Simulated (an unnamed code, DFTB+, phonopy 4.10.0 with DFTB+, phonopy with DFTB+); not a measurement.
# Sr3AsN (Pm-3m): cheap methods against DFT phonons, part 3 of 4

Wanted: phonons of Sr3AsN (Pm-3m) from tight binding beside DFT, with their cost.

unnamed code; DFT LDA, scalar-relativistic, plane waves, PAW (first level; the others are named where they enter).

So far, highest frequency (cm⁻¹): step 5 (linear response in the unnamed code, LDA) 454; step 7 (from forces to phonons, DFTB+ GFN1-xTB) 396.

### 8. Side by side: unnamed-code LDA and DFTB+ GFN1-xTB

Modes are matched by rank at each shared wavevector, so modes of unlike symmetry can be paired where their order differs.

Numbers from this step:

```
root-mean-square difference : 41.24 cm⁻¹
largest difference          : 104.7 cm⁻¹
```

The 12 of 57 modes that differ most. Frequencies side by side:

| q (reciprocal lattice) | mode | unnamed-code LDA (cm⁻¹) | DFTB+ GFN1-xTB (cm⁻¹) |
| --- | --- | --- | --- |
| 0 0 -0.5 | 15 | 453.6 | 395.6 |
| 0 -0.5 -0.5 | 1 | -50.36 | 31.01 |
| 0 -0.5 -0.5 | 13 | 312.2 | 275.9 |
| 0 -0.5 -0.5 | 14 | 423.9 | 342.9 |
| 0 -0.5 -0.5 | 15 | 423.9 | 342.9 |
| -0.5 -0.5 -0.5 | 1 | -48.41 | 37.17 |
| -0.5 -0.5 -0.5 | 2 | -48.41 | 37.17 |
| -0.5 -0.5 -0.5 | 3 | -48.41 | 37.17 |
| -0.5 -0.5 -0.5 | 9 | 129 | 172.1 |
| -0.5 -0.5 -0.5 | 13 | 440.1 | 335.3 |
| -0.5 -0.5 -0.5 | 14 | 440.1 | 335.3 |
| -0.5 -0.5 -0.5 | 15 | 440.1 | 335.3 |

Differences on the mesh leave out the acoustic modes at Γ and count each listed wavevector once.

The largest difference on the solved modes is 104.7 cm⁻¹, 23 % of the first level's highest frequency, between 440 and 335 cm⁻¹ as paired by rank.

### 9. Relaxing the cell, DFTB+ GFN1-xTB

A level has its own equilibrium cell, which is sought here; levels that aren't relaxed below take the first one's cell. 

relax.py

```python
import os
import numpy as np
from ase.io import read, write
from ase.units import Rydberg
from ase.calculators.dftb import Dftb
from ase.constraints import FixSymmetry
from ase.optimize import BFGS
from ase.filters import FrechetCellFilter

def calculator(label):
    return Dftb(label=label, directory=label, kpts={'size': (6, 6, 6), 'gamma': True}, Hamiltonian_='xTB', Hamiltonian_Method='GFN1-xTB', Hamiltonian_SCCTolerance=1e-8, Hamiltonian_MaxSCCIterations=200, Hamiltonian_Filling='Fermi { Temperature [K] = 300 }', Hamiltonian_Mixer='Broyden { MixingParameter = 0.1 }')

atoms = read('POSCAR')
atoms.set_constraint(FixSymmetry(atoms))
atoms.calc = calculator('relax')
opt = BFGS(FrechetCellFilter(atoms), trajectory='relax.traj')
if not opt.run(fmax=0.002, steps=60):
    raise RuntimeError('relaxation not converged')
print('cell', atoms.cell.cellpar().round(4), 'volume per atom', round(atoms.get_volume() / len(atoms), 4))
atoms.set_constraint()
if not os.environ.get('OMPI_COMM_WORLD_RANK', '0').strip('0'):
    write('POSCAR_relaxed', atoms, format='vasp', direct=True, parallel=False)
```

POSCAR

```
Sr As N 
 1.0000000000000000
     4.9833284701000000    0.0000000000000000    0.0000000000000000
     0.0000000000000000    4.9833284701000000    0.0000000000000000
     0.0000000000000000    0.0000000000000000    4.9833284701000000
 Sr  As  N  
   3   1   1
Direct
  0.0000000000000000  0.4999999999999999  0.4999999999999999
  0.4999999999999999  0.0000000000000000  0.4999999999999999
  0.4999999999999999  0.4999999999999999  0.0000000000000000
  0.0000000000000000  0.0000000000000000  0.0000000000000000
  0.4999999999999999  0.4999999999999999  0.4999999999999999
```

The run is started by

```
$ OMP_NUM_THREADS=2 python relax.py
```

What it wrote:

```text
[clock times left out]
Step          Energy          fmax
BFGS:    0     -199.181086        1.404349
BFGS:    1     -199.268520        1.495035
BFGS:    2     -199.649047        0.867224
BFGS:    3     -199.715736        0.361506
BFGS:    4     -199.725826        0.050641
BFGS:    5     -199.726046        0.000145
cell [ 4.821  4.821  4.821 90.    90.    90.   ] volume per atom 22.4099
```

Step by step:

| step | energy less that of the first step (eV) | volume (Å³) |
| --- | --- | --- |
| 1 | 0.0000 | 123.75 |
| 2 | -0.0874 | 122.27 |
| 3 | -0.4680 | 108.45 |
| 4 | -0.5346 | 113.33 |
| 5 | -0.5447 | 111.87 |
| 6 | -0.5450 | 112.05 |

| conventional cell, symmetrised | before | after | change |
| --- | --- | --- | --- |
| a (Å) | 4.983 | 4.821 | -3.3 % |
| b (Å) | 4.983 | 4.821 | -3.3 % |
| c (Å) | 4.983 | 4.821 | -3.3 % |
| volume (Å³/atom) | 24.75 | 22.41 | -9.5 % |

The relaxed structure:

```cif
data_structure
_symmetry_space_group_name_H-M 'P 1'
_symmetry_Int_Tables_number 1
_cell_length_a 4.8210
_cell_length_b 4.8210
_cell_length_c 4.8210
_cell_angle_alpha 90.000
_cell_angle_beta 90.000
_cell_angle_gamma 90.000
_cell_volume 112.05
loop_
_atom_site_label
_atom_site_type_symbol
_atom_site_fract_x
_atom_site_fract_y
_atom_site_fract_z
_atom_site_occupancy
Sr1 Sr 0.00000 0.50000 0.50000 1
Sr2 Sr 0.50000 0.00000 0.50000 1
Sr3 Sr 0.50000 0.50000 0.00000 1
As4 As 0.00000 0.00000 0.00000 1
N5 N 0.50000 0.50000 0.50000 1
```

Numbers from this step:

```
volume per atom : 22.41 Å³
```

Its volume is 9.5 % below that of the first level.

### 10. Forces on displaced supercells, DFTB+ GFN1-xTB (own cell)

forces.py

```python
import os
import numpy as np
from ase.io import read, write
from ase.units import Rydberg
from ase.calculators.dftb import Dftb
from glob import glob

def calculator(label):
    return Dftb(label=label, directory=label, kpts={'size': (3, 3, 3), 'gamma': True}, Hamiltonian_='xTB', Hamiltonian_Method='GFN1-xTB', Hamiltonian_SCCTolerance=1e-8, Hamiltonian_MaxSCCIterations=200, Hamiltonian_Filling='Fermi { Temperature [K] = 300 }', Hamiltonian_Mixer='Broyden { MixingParameter = 0.1 }')

forces = []
for name in sorted(glob('POSCAR-*')):
    atoms = read(name, format='vasp')
    atoms.calc = calculator(name.replace('POSCAR', 'disp'))
    forces.append(atoms.get_forces())
    print(name, 'energy', round(atoms.get_potential_energy(), 6), 'eV  largest force', round(float(abs(forces[-1]).max()), 5), 'eV/A', flush=True)
np.save('forces.npy', np.array(forces))
```

POSCAR

```
Sr As N 
 1.0000000000000000
     4.8209968999999999    0.0000000000000000    0.0000000000000000
     0.0000000000000000    4.8209968999999999    0.0000000000000000
     0.0000000000000000    0.0000000000000000    4.8209968999999999
 Sr  As  N  
   3   1   1
Direct
  0.0000000000000000  0.5000000000000000  0.5000000000000000
  0.5000000000000000  0.0000000000000000  0.5000000000000000
  0.5000000000000000  0.5000000000000000  0.0000000000000000
  0.0000000000000000  0.0000000000000000  0.0000000000000000
  0.5000000000000000  0.5000000000000000  0.5000000000000000
```

displace.py

```python
import phonopy
from phonopy.interface.calculator import read_crystal_structure, write_supercells_with_displacements
cell, info = read_crystal_structure('POSCAR', interface_mode='vasp')
ph = phonopy.Phonopy(cell, supercell_matrix=[2, 2, 2], primitive_matrix='P')
ph.generate_displacements(distance=0.01)
write_supercells_with_displacements('vasp', ph.supercell, ph.supercells_with_displacements)
ph.save('phonopy_disp.yaml')
print(len(ph.supercells_with_displacements), 'displaced supercells of', len(ph.supercell), 'atoms')
```

The run is started by

```
$ python displace.py
$ OMP_NUM_THREADS=2 python forces.py
```

What it wrote:

```text
POSCAR-001 energy -1597.807407 eV  largest force 0.17438 eV/A
POSCAR-002 energy -1597.80825 eV  largest force 0.02316 eV/A
POSCAR-003 energy -1597.807846 eV  largest force 0.10402 eV/A
```

The largest force components lie between 0.023 and 0.17 eV/Å.

### 11. From forces to phonons, DFTB+ GFN1-xTB (own cell)

phonons.py

```python
import numpy as np
import phonopy

ph = phonopy.load('phonopy_disp.yaml', produce_fc=False, is_nac=False)
f = np.load('forces.npy')
ph.forces = f - f.mean(axis=1, keepdims=True)
ph.produce_force_constants()
ph.symmetrize_force_constants()
ph.run_mesh([2, 2, 2], is_gamma_center=True)
m = ph.get_mesh_dict()
for q, w, x in zip(m['qpoints'], m['weights'], m['frequencies']):
    print('q', np.round(q, 4), 'weight', w, 'THz', np.round(x, 3))
ph.run_mesh([15, 15, 15], is_gamma_center=True)
ph.run_thermal_properties(temperatures=[100, 300], cutoff_frequency=0.05)
for t, F, S, C in zip(*ph.thermal_properties.thermal_properties):
    print(f'T {t:.0f} K  F {F:.3f} kJ/mol  S {S:.3f} J/K/mol  Cv {C:.3f} J/K/mol')
```

The run is started by

```
$ python phonons.py
```

What it wrote:

```text
<dir> DeprecationWarning: get_mesh_dict() is deprecated. Use the mesh property to access the Mesh result object; its qpoints, weights, frequencies, eigenvectors, and group_velocities attributes replace the dict keys.
  m = ph.get_mesh_dict()
q [0. 0. 0.] weight 1 THz [-0.    -0.     0.     2.268  2.268  2.268  3.656  3.656  3.656  6.935
  6.935  6.935  9.868  9.868  9.868]
q [-0.5  0.   0. ] weight 3 THz [ 2.313  2.313  2.545  2.545  3.398  4.064  4.064  6.518  6.518  7.434
  8.025  9.585  9.811  9.811 17.01 ]
q [-0.5 -0.5  0. ] weight 3 THz [ 2.505  3.019  3.019  4.194  4.194  5.737  6.118  7.647  7.647  8.338
  9.067  9.768 10.526 15.455 15.455]
q [-0.5 -0.5 -0.5] weight 1 THz [ 2.909  2.909  2.909  6.146  6.146  6.146  8.358  8.358  8.937  8.937
  8.937 11.459 19.029 19.029 19.029]
T 100 K  F 19.987 kJ/mol  S 39.598 J/K/mol  Cv 60.130 J/K/mol
T 300 K  F 1.548 kJ/mol  S 136.341 J/K/mol  Cv 109.665 J/K/mol
```

Worked out from the results:

```
mean frequency                                                     : 238.2 cm⁻¹
Debye temperature (second moment)                                  : 506 K
logarithmic mean frequency                                         : 202.8 cm⁻¹
highest optical zone-centre mode (no LO-TO term)                   : 329.2 cm⁻¹
lowest optical zone-centre mode                                    : 75.66 cm⁻¹
lowest mode on the q mesh (acoustic ones at the zone centre apart) : 75.66 cm⁻¹
zero-point energy per atom                                         : 44.3 meV
heat capacity at 300 K                                             : 21.93 J/(mol atoms K)
vibrational entropy at 300 K                                       : 27.29 J/(mol atoms K)
```

No LO-TO term; unit eigenvectors of the mass-weighted matrix. The modes at Γ (shares of kinetic energy by element, %):

| mode | frequency (cm⁻¹) | symmetry | Sr % | As % | N % |
| --- | --- | --- | --- | --- | --- |
| 1 | 0.0 | T1u | 75 | 21 | 4 |
| 2 | 0.0 | T1u | 75 | 21 | 4 |
| 3 | 0.0 | T1u | 75 | 21 | 4 |
| 4 | 75.7 | T1u | 22 | 78 | 0 |
| 5 | 75.7 | T1u | 22 | 78 | 0 |
| 6 | 75.7 | T1u | 22 | 78 | 0 |
| 7 | 121.9 | T2u | 100 | 0 | 0 |
| 8 | 121.9 | T2u | 100 | 0 | 0 |
| 9 | 121.9 | T2u | 100 | 0 | 0 |
| 10 | 231.3 | T1u | 74 | 1 | 25 |
| 11 | 231.3 | T1u | 74 | 1 | 25 |
| 12 | 231.3 | T1u | 74 | 1 | 25 |
| 13 | 329.2 | T1u | 29 | 0 | 71 |
| 14 | 329.2 | T1u | 29 | 0 | 71 |
| 15 | 329.2 | T1u | 29 | 0 | 71 |

Frequencies (cm⁻¹) at each irreducible wavevector; negative means imaginary. Frequencies by wavevector:

| q (fractions) | star | mode 1 | mode 2 | mode 3 | mode 4 | mode 13 | mode 14 | mode 15 |
| --- | --- | --- | --- | --- | --- | --- | --- | --- |
| 0 0 0 | 1 | 0 | 0 | 0 | 75.66 | 329.2 | 329.2 | 329.2 |
| -0.5 0 0 | 3 | 77.16 | 77.16 | 84.91 | 84.91 | 327.3 | 327.3 | 567.4 |
| -0.5 -0.5 0 | 3 | 83.57 | 100.7 | 100.7 | 139.9 | 351.1 | 515.5 | 515.5 |
| -0.5 -0.5 -0.5 | 1 | 97.03 | 97.03 | 97.03 | 205 | 634.8 | 634.8 | 634.8 |

Phonopy, no LO-TO term. The phonon branches at the labelled points (cm⁻¹):

| point | branch 1 | branch 2 | branch 3 | branch 4 | branch 12 | branch 13 | branch 14 | branch 15 |
| --- | --- | --- | --- | --- | --- | --- | --- | --- |
| Γ | 0 | 0 | 0 | 76 | 231 | 329 | 329 | 329 |
| X | 77 | 77 | 85 | 85 | 320 | 327 | 327 | 567 |
| M | 84 | 101 | 101 | 140 | 326 | 351 | 516 | 516 |
| Γ | 0 | 0 | 0 | 76 | 231 | 329 | 329 | 329 |
| R | 97 | 97 | 97 | 205 | 382 | 635 | 635 | 635 |
| X | 77 | 77 | 85 | 85 | 320 | 327 | 327 | 567 |
| jump to R | 97 | 97 | 97 | 205 | 382 | 635 | 635 | 635 |
| M | 84 | 101 | 101 | 140 | 326 | 351 | 516 | 516 |

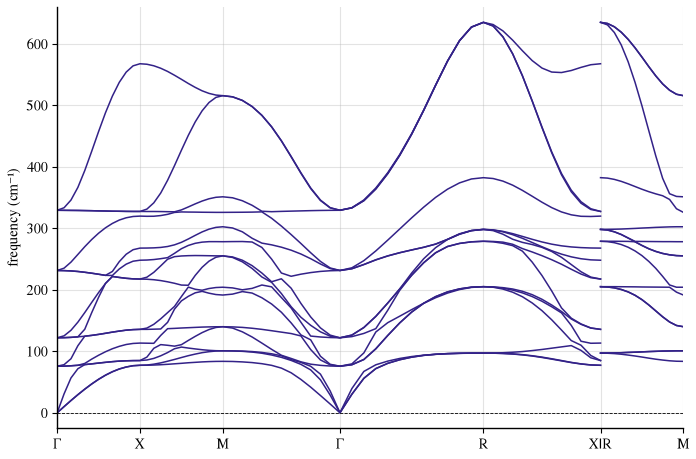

Phonon branches along the path.

The phonon density of states has structure finer than the step of the table below, so its rows give means over 50 cm⁻¹, whole bins alone (the curve runs from -10 to 654 cm⁻¹). Peaks (cm⁻¹: height): As 94.4: 0.0974; N 224.0: 0.00465, 328.4: 0.0170, 349.3: 0.0296, 399.4: 0.0217, 466.3: 0.0172, 520.6: 0.0222, 549.8: 0.0193; Sr 140.4: 0.0520, 165.5: 0.0451, 198.9: 0.0461, 274.1: 0.0686, 324.2: 0.0220.

Phonopy on the run's constants, 11x11x11 mesh, Gaussian sigma 4.7 cm-1. Phonon density of states against wavenumber; means over each step; values in 1/cm⁻¹/cell:

| wavenumber (cm⁻¹) | As | N | Sr |
| --- | --- | --- | --- |
| 50 | 0.00590 | 1.1e-4 | 0.00184 |
| 100 | 0.0539 | 2.8e-4 | 0.0124 |
| 150 | 1.0e-4 | 1.2e-4 | 0.0391 |
| 200 | 1.8e-5 | 0.00149 | 0.0345 |
| 250 | 2.4e-5 | 0.00205 | 0.0537 |
| 300 | 3.0e-6 | 0.00170 | 0.0241 |
| 350 | 1.5e-5 | 0.0117 | 0.0129 |
| 400 | 7.5e-6 | 0.00951 | 9.8e-4 |
| 450 | 5.9e-6 | 0.00815 | 2.0e-4 |
| 500 | 5.5e-6 | 0.0111 | 9.3e-5 |
| 550 | 2.9e-6 | 0.0108 | 3.4e-5 |
| 600 | 0 | 0.00282 | 1.2e-6 |

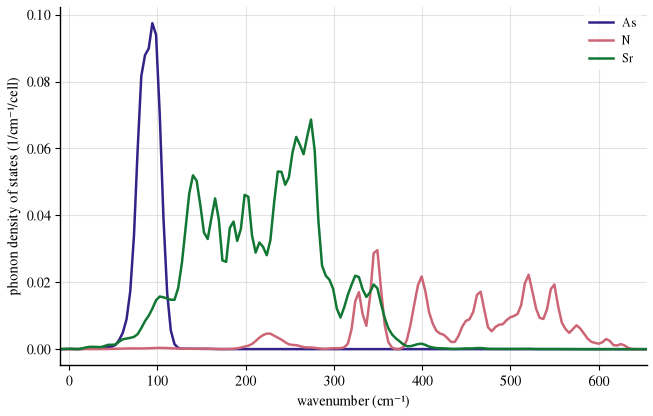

Phonon density of states against wavenumber.

Harmonic thermodynamic functions per atom, summed over the density of states scaled to three modes an atom; melting is ignored. Thermodynamic functions:

| T (K) | F_vib (meV/atom) | S (J/mol-atom/K) | C_V (J/mol-atom/K) |
| --- | --- | --- | --- |
| 0 | 44.3 | 0 | 0 |
| 50 | 44 | 2.183 | 4.987 |
| 100 | 41.42 | 7.938 | 12.03 |
| 200 | 27.29 | 18.9 | 19.22 |
| 300 | 3.16 | 27.29 | 21.93 |
| 400 | -28.62 | 33.78 | 23.13 |
| 500 | -66.43 | 39.02 | 23.74 |
| 600 | -109.2 | 43.38 | 24.09 |
| 700 | -156.1 | 47.11 | 24.31 |
| 800 | -206.7 | 50.37 | 24.45 |
| 900 | -260.4 | 53.25 | 24.55 |
| 1000 | -317 | 55.84 | 24.63 |

The top of the spectrum, reached at another wavevector, goes from 454 cm⁻¹ in the first level to 635 cm⁻¹, in a cell 9.5 % smaller, which alone would push it that way. The imaginary modes of the first level are gone.

### 12. The two compared: unnamed-code LDA and DFTB+ GFN1-xTB (own cell)

Modes are paired by rank here, not by symmetry.

Numbers from this step:

* root-mean-square difference: 105.5 cm⁻¹
* largest difference: 194.7 cm⁻¹

The 12 of 57 modes that differ most. Frequencies side by side:

| q (reciprocal lattice) | mode | unnamed-code LDA (cm⁻¹) | DFTB+ GFN1-xTB (own cell) (cm⁻¹) |
| --- | --- | --- | --- |
| 0 -0.5 -0.5 | 8 | 101.9 | 255.1 |
| 0 -0.5 -0.5 | 11 | 146.3 | 302.4 |
| -0.5 -0.5 -0.5 | 1 | -48.41 | 97.03 |
| -0.5 -0.5 -0.5 | 2 | -48.41 | 97.03 |
| -0.5 -0.5 -0.5 | 7 | 129 | 278.8 |
| -0.5 -0.5 -0.5 | 8 | 129 | 278.8 |
| -0.5 -0.5 -0.5 | 9 | 129 | 298.1 |
| -0.5 -0.5 -0.5 | 10 | 146.8 | 298.1 |
| -0.5 -0.5 -0.5 | 11 | 146.8 | 298.1 |
| -0.5 -0.5 -0.5 | 13 | 440.1 | 634.8 |
| -0.5 -0.5 -0.5 | 14 | 440.1 | 634.8 |
| -0.5 -0.5 -0.5 | 15 | 440.1 | 634.8 |

Differences on the mesh leave out the acoustic modes at Γ and count each listed wavevector once.

The largest difference on the solved modes is 194.7 cm⁻¹, 43 % of the first level's highest frequency, between 440 and 635 cm⁻¹ as paired by rank.

### 13. Forces on displaced supercells, DFTB+ GFN2-xTB

Extended tight binding keeps a minimal basis and fitted matrix elements, to save cost against DFT; its parameters were fitted to molecules.

This step: GFN2-xTB tight binding, periodic (DFTB+ 25.1).

forces.py: that of step 10 with these lines changed.

```diff
@@ -8,3 +8,3 @@
 def calculator(label):
-    return Dftb(label=label, directory=label, kpts={'size': (3, 3, 3), 'gamma': True}, Hamiltonian_='xTB', Hamiltonian_Method='GFN1-xTB', Hamiltonian_SCCTolerance=1e-8, Hamiltonian_MaxSCCIterations=200, Hamiltonian_Filling='Fermi { Temperature [K] = 300 }', Hamiltonian_Mixer='Broyden { MixingParameter = 0.1 }')
+    return Dftb(label=label, directory=label, kpts={'size': (3, 3, 3), 'gamma': True}, Hamiltonian_='xTB', Hamiltonian_Method='GFN2-xTB', Hamiltonian_SCCTolerance=1e-8, Hamiltonian_MaxSCCIterations=200, Hamiltonian_Filling='Fermi { Temperature [K] = 300 }', Hamiltonian_Mixer='Broyden { MixingParameter = 0.1 }')
```

POSCAR

```
Sr As N 
 1.0000000000000000
     4.9833284701000000    0.0000000000000000    0.0000000000000000
     0.0000000000000000    4.9833284701000000    0.0000000000000000
     0.0000000000000000    0.0000000000000000    4.9833284701000000
 Sr  As  N  
   3   1   1
Direct
  0.0000000000000000  0.4999999999999999  0.4999999999999999
  0.4999999999999999  0.0000000000000000  0.4999999999999999
  0.4999999999999999  0.4999999999999999  0.0000000000000000
  0.0000000000000000  0.0000000000000000  0.0000000000000000
  0.4999999999999999  0.4999999999999999  0.4999999999999999
```

displace.py is that of step 10.

The run is started by

```
$ python displace.py
$ OMP_NUM_THREADS=2 python forces.py
```

What it wrote:

```text
POSCAR-001 energy -1488.648838 eV  largest force 0.0549 eV/A
POSCAR-002 energy -1488.649304 eV  largest force 0.0117 eV/A
POSCAR-003 energy -1488.649017 eV  largest force 0.02687 eV/A
```

The largest force components lie between 0.012 and 0.055 eV/Å.

[end of part 3 of 4]

[Host names and launcher messages were left out of these logs when they were recorded.]

[Logs are printed without paths, hosts, clocks, repeated set-up lines and the standing remarks that a program may print on its own settings, such as how far it seeks lower states.]

[Hosts, paths, dates, database ids (printed as entryN), source tags and the programs' standing remarks are cut or masked in the printed files.]
